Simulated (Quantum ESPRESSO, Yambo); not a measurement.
# Quasiparticle gap of BeTe (F-43m) in Yambo, part 3 of 3

How does a plane-wave GW calculation on BeTe (F-43m) run from the first input to the gap?

Quantum ESPRESSO 7.5 and Yambo 5.3.0; PBE and many-body steps on it, plane waves. Known limits of the many-body steps: not at the basis limit; no spin-orbit coupling; coarse k mesh.

So far. Step 3 (Bands along the symmetry lines): The gap is 2.027 eV, as in the run before at this level. Step 4 (Empty states on the mesh, 4×4×4 mesh, 117 bands): On this mesh the gap is 2.027 eV.

### 6. Screening and self-energy, 4×4×4 mesh, 117 bands, screening to 163.3 eV

G0W0 replaces the xc potential by the self-energy, built once from these orbitals. Only a window of levels is corrected, while the sums run over the empty bands that the input names.

This step: G0W0 on PBE, plane waves, norm-conserving pseudopotentials.

Input file gw1.in:

```
HF_and_locXC
gw0
dyson
ppa
em1d
rim_cut
RandQpts= 1000000
RandGvec= 1 RL
EXXRLvcs= 88 Ry
VXCRLvcs= 352 Ry
Chimod= "HARTREE"
% BndsRnXp
 1 | 117 |
%
NGsBlkXp= 12 Ry
% LongDrXp
 1 | 1 | 1 |
%
% GbndRnge
 1 | 117 |
%
DysSolver= "n"
ExtendOut
PPAPntXp= 27.21138 eV
% QPkrange
 1 | 1 | 13 | 16 |
 7 | 7 | 13 | 16 |
%
```

Command:

```console
OMP_NUM_THREADS=1 mpirun -n 4 yambo -F gw1.in -J gw1 -C gw1 > gw1.log
```

Output:

```text
 Yambo, version 5.3.0

 [02] CORE Variables Setup
 =========================

  [... cell, symmetries and grids as in the set-up ...]

  [02.05] Energies & Occupations
  ==============================

  [X] === General ===
  [X] Electronic Temperature                        :  0.000000  0.000000 [eV K]
  [X] Bosonic    Temperature                        :  0.000000  0.000000 [eV K]
  [X] Finite Temperature mode                       : no
  [X] El. density                                   :  0.61673E+24 [cm-3]
  [X] Fermi Level                                   :  8.438418 [eV]

  [X] === Gaps and Widths ===
  [X] Conduction Band Min                           :  2.026900 [eV]
  [X] Valence Band Max                              :  0.000000 [eV]
  [X] Filled Bands                                  :  14
  [X] Empty Bands                                   :   15  117
  [X] Direct Gap                                    :  3.644779 [eV]
  [X] Direct Gap localized at k                     :  1
  [X] Indirect Gap                                  :  2.026900 [eV]
  [X] Indirect Gap between kpts                     :   1   7
  [X] Last valence band width                       :  3.120670 [eV]
  [X] 1st conduction band width                     :  3.269928 [eV]

 [03] Transferred momenta grid and indexing
 ==========================================

 IBZ Q-points                                      :   8
 BZ  Q-points                                      :   64

 K/Q-points units:
 rlu = crystal or reduced units; cc = cartesian coordinates; iku = interal k-units

 Q [1]          [rlu]:  0.000000  0.000000  0.000000
 Q [2]          [rlu]:  0.54651E-16  0.26895E-16  0.25000
 Q [3]          [rlu]: -0.10930E-15 -0.53790E-16 -0.50000
 Q [4]          [rlu]:  0.45585E-17  0.25000      0.25000
 Q [5]          [rlu]:  0.71568E-16  0.25000      0.50000
 Q [6]          [rlu]:  0.40755E-16  0.25000     -0.25000
 Q [7]          [rlu]: -0.91171E-17 -0.50000     -0.50000
 Q [8]          [rlu]:  0.250000 -0.500000 -0.250000

 [04] Coloumb potential Random Integration (RIM)
 ===============================================

  [04.01] RIM initialization
  ==========================

  * Diagonal components only detected *

  8 x (sBL volume)        :  0.101203 [a.u.]
  sBZ random points       :  1000000
  Points outside the sBZ  :   7968281
  RL volume               :  0.809622 [a.u.]
  Integrated volume       :  0.812845 [a.u.]

  [04.02] RIM integrals
  =====================

  Gamma point sphere radius             :  0.084531 [a.u.]
  Points outside the sphere             :   800476
  [Int_sBZ(q=0) 1/q^2]*(Vol_sBZ)^(-1/3) =:  7.776341
                                 should be <:  7.795600

  Summary of Coulomb integrals for non-metallic bands |Q|[au] RIM/Bare

  Q [1] 0.100000E-4 0.997530 * Q [2] 0.254239 1.068480
  Q [4] 0.293569 1.066792 * Q [6] 0.415170 1.029814
  Q [5] 0.486830 1.022655 * Q [3] 0.508477 1.020683
  Q [7] 0.587139 1.017590 * Q [8] 0.656441 1.014612

 [05] Dipoles
 ============

  [05.01] Setup: observables and procedures
  =========================================

 [06] Dynamic Dielectric Matrix (PPA)
 ====================================

 [WR./gw1//ndb.pp]---------------------------------------------------------------
  Brillouin Zone Q/K grids (IBZ/BZ)                :    8   64    8   64
  RL vectors                                       :   5209 [WF]
  Coulomb cutoff potential                         : none
  Electronic Temperature                           :  0.000000 [K]
  Bosonic    Temperature                           :  0.000000 [K]
  PPA    diel. fun.  energies                      : Perdew, Burke & Ernzerhof(X)+Perdew, Burke & Ernzerhof(C)
  wavefunctions                                    : Perdew, Burke & Ernzerhof(X)+Perdew, Burke & Ernzerhof(C)
  Global Gauge                                     : length
  X matrix size                                    :  229
  X band range                                     :    1  117
  X e/h energy range                               : -1.000000 -1.000000 [eV]
  X Time ordering                                  : R
  X Hxc Kernel                                     : HARTREE
  X Drude frequency                                :  0.000000  0.000000
  X poles                                          :  100.0000 [o/o]
  RL vectors in the sum                            :   5209
  [r,Vnl] included                                 : yes
  Field direction                                  :  0.577350E-5  0.577350E-5  0.577350E-5
  BZ energy Double Grid                            : no
  BZ energy DbGd points                            : 0
  BZ Q point size factor                           : -1.000000
  X Optical Averaged directions                    : none

 [07] Local Exchange-Correlation + Non-Local Fock
 ================================================

 [VXC] Plane waves :   34327
 [EXS] Plane waves :   4285

 QP @ state[ 1 ] K range:  1  1
 QP @ state[ 1 ] b range:  13  16
 QP @ state[ 2 ] K range:   7   7
 QP @ state[ 2 ] b range:  13  16

 [xc] Functional : Perdew, Burke & Ernzerhof(X)+Perdew, Burke & Ernzerhof(C)
 [xc] LIBXC used to calculate xc functional
  PP Number of Atomic Species                      :  2
  NLCC RL compoments                               :   34327
  PP Number of Atomic Species                      :  2
  NLCC RL compoments                               :   34327

 [xc] E_xc :  -22.86069 [Ha]
      E_xc :  -45.72138 [Ry]

  Local XC kind (lXC) : Perdew, Burke & Ernzerhof(X)+Perdew, Burke & Ernzerhof(C)
  Non-Local XC kind (nlXC) : Hartree-Fock

  Corrections @ K [1] :  [eV]
 <13|nlXC|13> = -15.11880 -0.66376E-17 <13|lXC|13> = -13.37048 -0.18882E-15
 <14|nlXC|14> = -15.11873  0.12259E-17 <14|lXC|14> = -13.37048  0.18883E-15
 <15|nlXC|15> = -5.917436 -0.23129E-17 <15|lXC|15> = -10.43562 -0.94401E-16
 <16|nlXC|16> = -5.917939 -0.29569E-17 <16|lXC|16> = -10.43561 -0.23602E-16

  Corrections @ K [7] :  [eV]
 <13|nlXC|13> = -14.62231 -0.34189E-16 <13|lXC|13> = -11.87648  0.14161E-15
 <14|nlXC|14> = -14.62238 -0.10421E-16 <14|lXC|14> = -11.87648 -0.94410E-16
 <15|nlXC|15> = -5.120957 -0.10391E-17 <15|lXC|15> = -8.959031  0.23577E-16
 <16|nlXC|16> = -5.810337  0.27495E-18 <16|lXC|16> = -9.791950  0.58989E-16

 [08] Dyson equation: Newton solver
 ==================================

  [08.01] G0W0 (W PPA)
  ====================

  [  GW  ] Bands range     :    1  117
  [GW/PPA] G damping       :  0.100000 [eV]

  QP @ state[ 1 ] K range:  1  1
  QP @ state[ 1 ] b range:  13  16
  QP @ state[ 2 ] K range:   7   7
  QP @ state[ 2 ] b range:  13  16

   Sc/G bands                                       :    1  117
   Sc/G damping                                     :  0.100000 ev
   Sc bands terminator                              : no
   Sx RL components                                 :   4285

   QP @ state[ 1 ] K range                          :  1  1
   QP @ state[ 1 ] b range                          :  13  16
   QP @ state[ 2 ] K range                          :   7   7
   QP @ state[ 2 ] b range                          :  13  16
   GF energies kind                                 : Perdew, Burke & Ernzerhof(X)+Perdew, Burke & Ernzerhof(C)
   GF WF`s kind                                     : Perdew, Burke & Ernzerhof(X)+Perdew, Burke & Ernzerhof(C)
   Xs energies kind                                 : Perdew, Burke & Ernzerhof(X)+Perdew, Burke & Ernzerhof(C)
   Xs WF`s kind                                     : Perdew, Burke & Ernzerhof(X)+Perdew, Burke & Ernzerhof(C)

 [11] Game Over & Game summary
```

This step gave:

| Item | Value |
| --- | --- |
| G0W0 gap on the points computed | 2.807 eV |
| starting gap on the mesh | 2.027 eV |
| k of the valence top | 0, 0, 0 |
| k of the conduction bottom | 0, -0.5, -0.5 |
| least direct G0W0 gap on the computed points | 4.682 eV |
| Z at the valence top | 0.8055 |
| Z at the conduction bottom | 0.8175 |

The gap on the mesh goes from 2.03 eV to 2.81 eV, a correction of +0.78 eV.

Limits: finite bands, cutoff and mesh; no spin-orbit coupling; coarse k mesh. v1 is the top filled band, c1 the lowest empty one. The levels before and after the correction (eV, zero at the valence-band top of each column):

```csv
,conduction bottom,valence top
Kohn-Sham,2.03,0.00
G0W0,2.81,0.00
```

|  | level | energy (eV) |
| --- | --- | --- |
| Kohn-Sham | Γ v2-v1 | 0.000 |
| Kohn-Sham | Γ c1-c2 | 3.645 |
| Kohn-Sham | (0 -0.5 -0.5) v2-v1 | -2.578 |
| Kohn-Sham | (0 -0.5 -0.5) c1 | 2.027 |
| Kohn-Sham | (0 -0.5 -0.5) c2 | 2.711 |
| G0W0 | Γ v2-v1 | 0.000 |
| G0W0 | Γ c1-c2 | 4.683 |
| G0W0 | (0 -0.5 -0.5) v2-v1 | -2.767 |
| G0W0 | (0 -0.5 -0.5) c1 | 2.807 |
| G0W0 | (0 -0.5 -0.5) c2 | 3.577 |

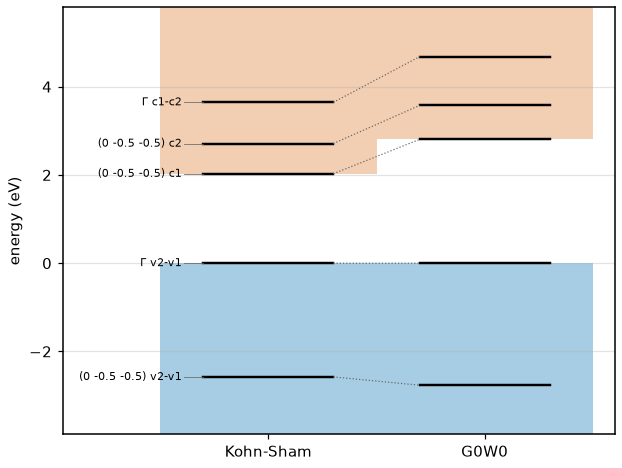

Levels before and after the correction. Shaded: valence and conduction bands.

### 7. Where the time went

Times are wall times on the hardware named with each run, good to a factor of about two.

```csv
step,time,memory (GiB)
ground state,7 s,0.28
bands along the symmetry lines,5.8 s,0.24
empty states on the mesh,10 s,0.37
```

### 8. What came out

```json
{"PBE gap": "2.03 eV, indirect", "G0W0 gap on the mesh": "2.81 eV", "GW settings": "4×4×4 mesh, 117 bands, screening to 163.3 eV, Godby-Needs plasmon pole", "known limits": "not at the basis limit; no spin-orbit coupling; coarse k mesh"}
```

In words: G0W0 moves the gap on the mesh from 2.03 eV to 2.81 eV (+0.78 eV), with Z of 0.81 and 0.82 at the edges. Only 2 of the mesh's irreducible points were corrected, so a valley elsewhere could overtake. The dearest step here is «screening and self-energy». Against experiment, by G0W0@PBE: the gap of 2.81 eV lies +0.11 eV from the measured 2.7 eV (indirect, quoted 1997); the gap of 2.81 eV lies +0.01 eV from the measured 2.8 eV (indirect, quoted 1997). The calculation has static nuclei and no excitons; a measured gap holds zero-point and thermal motion, which mostly lowers it. With atoms this heavy the missing spin-orbit coupling can matter too. Bands and cutoff are finite, so the gap is not at the basis limit. The miss can reach some tenths of an eV and take either sign; the mesh is an error of its own. In the G0W0 run levels were corrected at 2 k points alone, so a gap called «on the mesh» is the least over those, and an edge elsewhere would be missed. The 4×4×4 mesh is coarse for this cell, which bears on the long-range parts of exchange and screening.

[Paths, hosts, dates, memory and timing lines, banners, echoed tables and standing remarks are left out of the program output.]

[Logs are printed without paths, hosts, clocks, repeated set-up lines and the standing remarks that a program may print on its own settings, such as how far it seeks lower states.]

[Runs of the session that timed out or met a known fault of the program may be left out.]

[Hosts, paths, dates, database ids (printed as entryN), source tags and the programs' standing remarks are cut or masked in the printed files.]
